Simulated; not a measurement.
# How the valence spectrum of MoS₂ changes with photon energy

MoS₂ (space group R3m, No. 160), with a = 3.160 Å and c = 18.450 Å. Computed with LDA (a plane-wave cutoff of 420 eV and 10 × 10 × 10 k-points); the density of states was taken on 18 × 18 × 18 k-points. Each shell's density of states is weighted with its atomic cross section and broadened (Gaussian of 0.2 eV, Lorentzian of 0.1 eV growing by 0.08 eV per eV of depth).

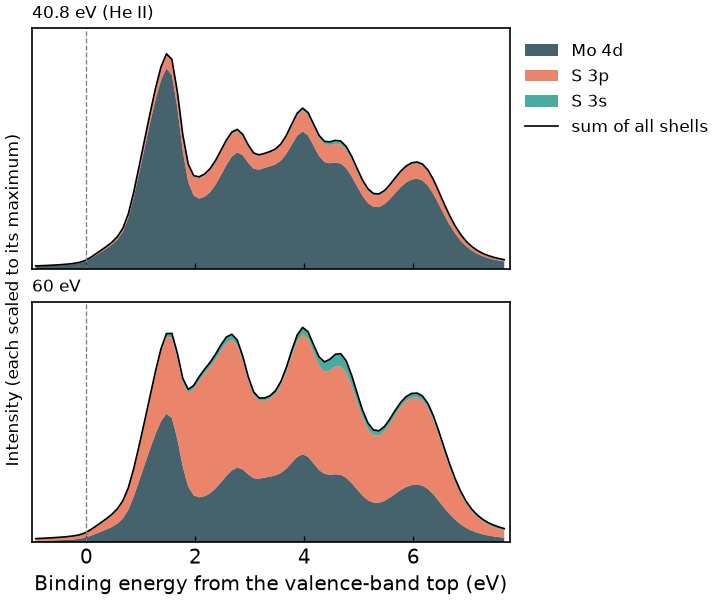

At 40.8 eV the plotted intensity is mainly Mo 4d (86 %) with S 3p (13 %). At 60 eV the plotted intensity is a mix of S 3p (55 %) and Mo 4d (41 %). The share of S 3p grows the most on going to the higher photon energy. Another strong line lies outside the plot: S 3s at 13.1 eV (with 60 eV photons).

Measured spectra hold satellites and a background too, and their peaks are shifted by self-energy effects.

The run (SCF, bands and DOS, LDA, MoS2, 3 atoms, k-mesh 10×10×10, cutoff 420 eV, dense mesh 18×18×18) took 36 s on 2 threads of Arm Neoverse V1, shared host.
